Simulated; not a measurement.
# [CrO2S2]2- (CrS2O2 (-2)): a spread of methods and bases

How do the results and run time of [CrO2S2]2- (CrS2O2 (-2)) respond when the settings are drawn wide?

Program: an electronic-structure code, Gaussian basis. Level of theory: the settings change from run to run. These are calculated values, not measurements.

## Step 1: The relaxed structure

The structure was relaxed beforehand with PBE0-D4/def2-SVPD.

5 atoms, charge -2, spin multiplicity 1.

Atoms are counted from 1 here; the program's logs count them from 0.

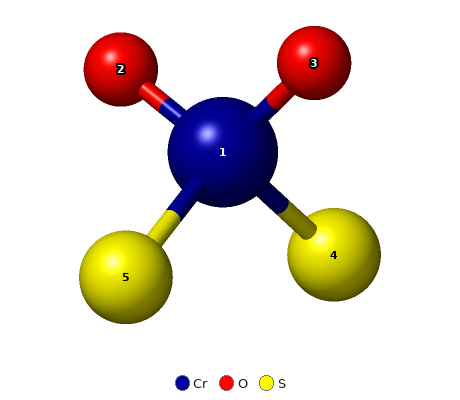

The geometry (chromium blue, oxygen red, sulfur yellow); atoms are numbered from 1 in the order of the file.

## Step 2: B3LYP/def2-TZVPD

This run has atoms shaken by 0.15 Å, D3(BJ) with three-body dispersion, the search for lower states set to off.

in.yaml reads:

```yaml
crystal:
  periodic: [false, false, false]
  atoms:
    - {symbol: Cr, position_ang: [-0.093264, -0.165161, 0.045534]}
    - {symbol: O, position_ang: [-0.113385, -0.200178, 1.322969]}
    - {symbol: O, position_ang: [1.477316, -0.188466, -0.565547]}
    - {symbol: S, position_ang: [-0.752165, 1.798979, -0.386695]}
    - {symbol: S, position_ang: [-1.045800, -1.734809, -0.940594]}
basis:
  gaussian: {orbitals: def2-TZVPD}
total_charge: -2
hamiltonian: {xc: {name: B3LYP}, dispersion: d3bjatm}
scf: {lower_state_search: off}
```

Started as:

```bash
dft run in.yaml --threads 4 --pin off --events-out ev --progress --plain --max-ram 3916MiB
```

Log:

```text
Functional definition: B3LYP
  name "B3LYP"
  cite "Stephens, Devlin, Chabalowski & Frisch, J. Phys. Chem. 98, 11623 (1994) doi:10.1021/j100096a001"
  cite "Becke, Phys. Rev. A 38, 3098 (1988) doi:10.1103/PhysRevA.38.3098"
  cite "Lee, Yang & Parr, Phys. Rev. B 37, 785 (1988) doi:10.1103/PhysRevB.37.785"
  cite "Vosko, Wilk & Nusair, Can. J. Phys. 58, 1200 (1980) doi:10.1139/p80-159"
  parameter a0 = 0.2
  parameter ax = 0.72
  parameter ac = 0.81
  exchange = (1 - a0 - ax)*slater_x + ax*b88_x + a0*exact_x
  correlation = (1 - ac)*vwn_rpa_c + ac*lyp_c
these checks for a lower state are left out or cut short: stability, starts, cluster_reference, orbital_swaps, neighbouring_geometries, increment
1447 factors; their error is unknown
mean field evaluation 1: about -54162.4716 eV, gradient 1.2e2 eV
mean field evaluation 2: about -53509.3649 eV, gradient 6.5e2 eV
mean field evaluation 4: about -53991.6685 eV, gradient 3.5e2 eV
mean field evaluation 8: about -54188.3183 eV, gradient 1.4e-1 eV
mean field -54188.31831161 eV, -1991.3839677903 hartree, gradient 2.1e-6 eV, S^2 0.000000; 0 other end points of the search recorded, 0 dependent functions left out
reference -54188.31852953 eV, -1991.3839757988 hartree; 37, 37 occupied and 183, 183 virtual orbitals, 1447 factors
Total energy: -54188.69441453 eV, -1991.3977893175 hartree
Checks for a lower state left out: stability, starts, cluster_reference, orbital_swaps, neighbouring_geometries, increment
```

Wall time 7.5 s (4 threads of Intel Xeon at 2.50GHz, shared host).

## Step 3: PBE0/cc-pVTZ-DK

This run has multiplicity 3, D4 dispersion.

in.yaml reads:

```yaml
crystal:
  periodic: [false, false, false]
  atoms:
    - {symbol: Cr, position_ang: [0.096764, -0.000476, 0.067561]}
    - {symbol: O, position_ang: [0.095636, -0.015317, 1.653073]}
    - {symbol: O, position_ang: [1.584896, 0.007241, -0.479686]}
    - {symbol: S, position_ang: [-0.891801, 1.770956, -0.603736]}
    - {symbol: S, position_ang: [-0.885496, -1.762404, -0.637203]}
basis:
  gaussian: {orbitals: cc-pVTZ-DK}
total_charge: -2
magnetization: {spin_polarized: true, initial_magnetization: 2}
hamiltonian: {xc: {name: PBE0}, dispersion: d4}
scf: {omitted_lower_state_checks: [starts]}
output: {forces: true}
```

Launched as before.

Log, cut to the lines that bear on the results:

```text
Functional definition: PBE0
  name "PBE0"
  cite "Adamo & Barone, J. Chem. Phys. 110, 6158 (1999) doi:10.1063/1.478522"
  cite "Perdew, Burke & Ernzerhof, Phys. Rev. Lett. 77, 3865 (1996) doi:10.1103/PhysRevLett.77.3865"
  parent pbe
[...]
1511 factors; their error is unknown
[...]
mean field -54407.25851221 eV, -1999.4298717595 hartree, gradient 1.1e-5 eV, S^2 2.018129; 0 other end points of the search recorded, 0 dependent functions left out
[...]
reference -54407.25855156 eV, -1999.4298732056 hartree; 38, 36 occupied and 158, 160 virtual orbitals, 1511 factors
Total energy: -54407.48191974 eV, -1999.4380818347 hartree
Relativity: scalar
Atom 0 at     0.096764    -0.000476     0.067561 Å, force     1.863910    -0.009035     1.301393 eV/Å
Atom 1 at     0.095636    -0.015317     1.653073 Å, force    -0.615270    -0.013511     1.287451 eV/Å
Atom 2 at     1.584896     0.007241    -0.479686 Å, force     0.996673     0.011570    -1.021096 eV/Å
Atom 3 at    -0.891801     1.770956    -0.603736 Å, force    -1.124319     0.979207    -0.774897 eV/Å
Atom 4 at    -0.885496    -1.762404    -0.637203 Å, force    -1.120994    -0.968232    -0.792851 eV/Å
Dipole moment:     0.149111    -0.000711     0.104116 e Å
Checks for a lower state left out: starts
```

Wall time 31 s (4 threads of Intel Xeon at 2.50GHz, shared host); peak memory 0.94 GiB.

Largest force 2.273 eV/Å, ⟨S²⟩ 2.018.

## Step 4: rPW86-PBE/x2c-TZVPPall

in.yaml, as its differences from that of step 3:

```diff
@@ -9,7 +9,5 @@
 basis:
-  gaussian: {orbitals: cc-pVTZ-DK}
+  gaussian: {orbitals: x2c-TZVPPall}
 total_charge: -2
-magnetization: {spin_polarized: true, initial_magnetization: 2}
-hamiltonian: {xc: {name: PBE0}, dispersion: d4}
-scf: {omitted_lower_state_checks: [starts]}
+hamiltonian: {xc: {name: rPW86-PBE}}
 output: {forces: true}
```

Launched as before.

Log, cut to the lines that bear on the results:

```text
Functional definition: rPW86-PBE
  name "rPW86-PBE"
  cite "Murray, Lee & Langreth, J. Chem. Theory Comput. 5, 2754 (2009) doi:10.1021/ct900365q"
  cite "Perdew, Burke & Ernzerhof, Phys. Rev. Lett. 77, 3865 (1996) doi:10.1103/PhysRevLett.77.3865"
  parent pbe
[...]
1322 factors; their error is unknown
[...]
mean field -54473.21451330 eV, -2001.8537100928 hartree, gradient 9.1e-6 eV, S^2 0.000000; 0 other end points of the search recorded, 0 dependent functions left out
[...]
reference -54473.21462625 eV, -2001.8537142436 hartree; 37, 37 occupied and 173, 173 virtual orbitals, 1322 factors
Total energy: -54473.21462625 eV, -2001.8537142436 hartree
Relativity: scalar
Atom 0 at     0.096764    -0.000476     0.067561 Å, force    -1.898851     0.009199    -1.325839 eV/Å
Atom 1 at     0.095636    -0.015317     1.653073 Å, force     0.061739    -0.024873     2.607778 eV/Å
Atom 2 at     1.584896     0.007241    -0.479686 Å, force     2.469448     0.012521    -0.840389 eV/Å
Atom 3 at    -0.891801     1.770956    -0.603736 Å, force    -0.317100     0.590092    -0.215533 eV/Å
Atom 4 at    -0.885496    -1.762404    -0.637203 Å, force    -0.315235    -0.586938    -0.226017 eV/Å
Dipole moment:     0.218740    -0.001045     0.152732 e Å
```

Run time: 9.5 s. Hardware: 4 threads of Intel Xeon at 2.50GHz, shared host.

Largest force 2.609 eV/Å.

## Step 5: B3LYP5/cc-pVTZ

Options: unrestricted orbitals, coordinates scaled by 0.96, a point charge of 2.00 e beside it, relativity set to none.

in.yaml reads:

```yaml
crystal:
  periodic: [false, false, false]
  atoms:
    - {symbol: Cr, position_ang: [0.092894, -0.000457, 0.064859]}
    - {symbol: O, position_ang: [0.091811, -0.014704, 1.586950]}
    - {symbol: O, position_ang: [1.521500, 0.006951, -0.460498]}
    - {symbol: S, position_ang: [-0.856129, 1.700118, -0.579587]}
    - {symbol: S, position_ang: [-0.850076, -1.691908, -0.611715]}
basis:
  gaussian: {orbitals: cc-pVTZ, point_charges: [{charge: 2.00, position_ang: [5.142, -0.171, 0.438]}]}
total_charge: -2
magnetization: {spin_polarized: true, initial_magnetization: 0}
hamiltonian: {xc: {name: B3LYP5}, pseudopotentials: {relativity: none}}
```

Launched as before.

Log, cut to the lines that bear on the results:

```text
Functional definition: B3LYP5
  name "B3LYP5"
  cite "Stephens, Devlin, Chabalowski & Frisch, J. Phys. Chem. 98, 11623 (1994) doi:10.1021/j100096a001"
  cite "Becke, Phys. Rev. A 38, 3098 (1988) doi:10.1103/PhysRevA.38.3098"
  cite "Lee, Yang & Parr, Phys. Rev. B 37, 785 (1988) doi:10.1103/PhysRevB.37.785"
  cite "Vosko, Wilk & Nusair, Can. J. Phys. 58, 1200 (1980) doi:10.1139/p80-159"
[...]
1464 factors; their error is unknown
[...]
mean field -54195.93576446 eV, -1991.6639040192 hartree, gradient 7.6e-6 eV, S^2 0.000000; 8 other end points of the search recorded, 0 dependent functions left out
reference -54195.93599807 eV, -1991.6639126041 hartree; 37, 37 occupied and 159, 159 virtual orbitals, 1464 factors
Total energy: -54195.93599807 eV, -1991.6639126041 hartree
```

Run time: 65 s. Hardware: 4 threads of Intel Xeon at 2.50GHz, shared host; peak memory 1.3 GiB.

⟨S²⟩ 0.000.

## Step 6: The runs in one table

| level | charge | multiplicity | geometry | functions | energy (eV) | time |
| --- | --- | --- | --- | --- | --- | --- |
| B3LYP/def2-TZVPD | -2 | 1 | shaken | 220 | -54188.694 | 7.5 s |
| PBE0/cc-pVTZ-DK | -2 | 3 | relaxed | 196 | -54407.482 | 31 s |
| rPW86-PBE/x2c-TZVPPall | -2 | 1 | relaxed | 210 | -54473.215 | 9.5 s |
| B3LYP5/cc-pVTZ | -2 | 1 | scaled, point charge | 196 | -54195.936 | 65 s |

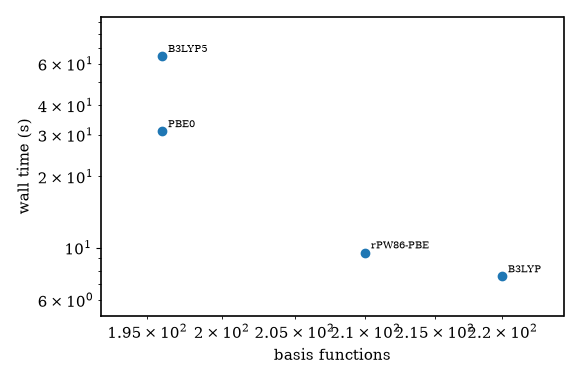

Wall time against the number of basis functions (shared host).

## Step 7: Results

```
quantity                    value
    runs                        4
quickest  B3LYP/def2-TZVPD, 7.5 s
 slowest     B3LYP5/cc-pVTZ, 65 s
```

**Reading.** The runs differ in state or geometry as well as level, so their energies can't be set against each other. B3LYP5/cc-pVTZ took 9 times as long as B3LYP/def2-TZVPD. The jobs differ in tasks and options as well as level. At the PBE0-D4/def2-SVPD geometry and in the same state, runs without warnings or point charges leave forces up to 2.61 eV/Å (rPW86-PBE/x2c-TZVPPall).
